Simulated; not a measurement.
# Atoms in YbAs

YbAs (space group Fm3̄m, No. 225), with a = 5.611 Å. This is the relaxed structure, by LDA.

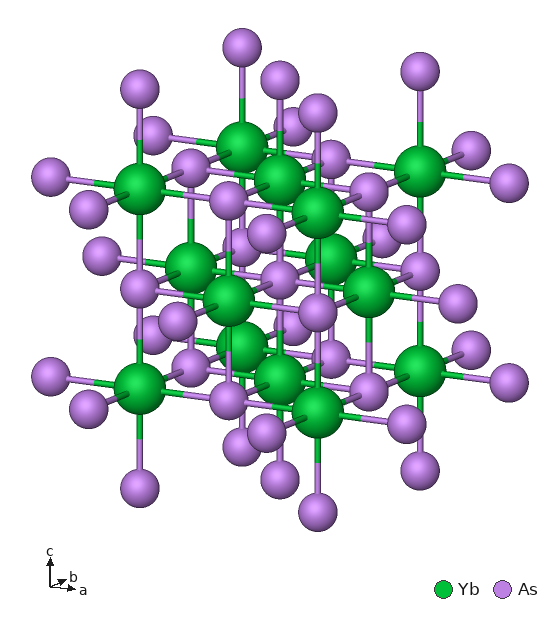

Atoms beyond the cell are drawn where they complete the neighbours of those inside.

**How many As atoms surround each Yb, and how are they arranged?** Six As, at the corners of a regular octahedron, 2.81 Å away.

**And seen from As: to which atoms is it bound?** To six Yb.

**Which formula do these two numbers give?** Each Yb has 6 bonds to As and each As has 6 to Yb, so there is 6/6 = 1 As for each Yb: YbAs.
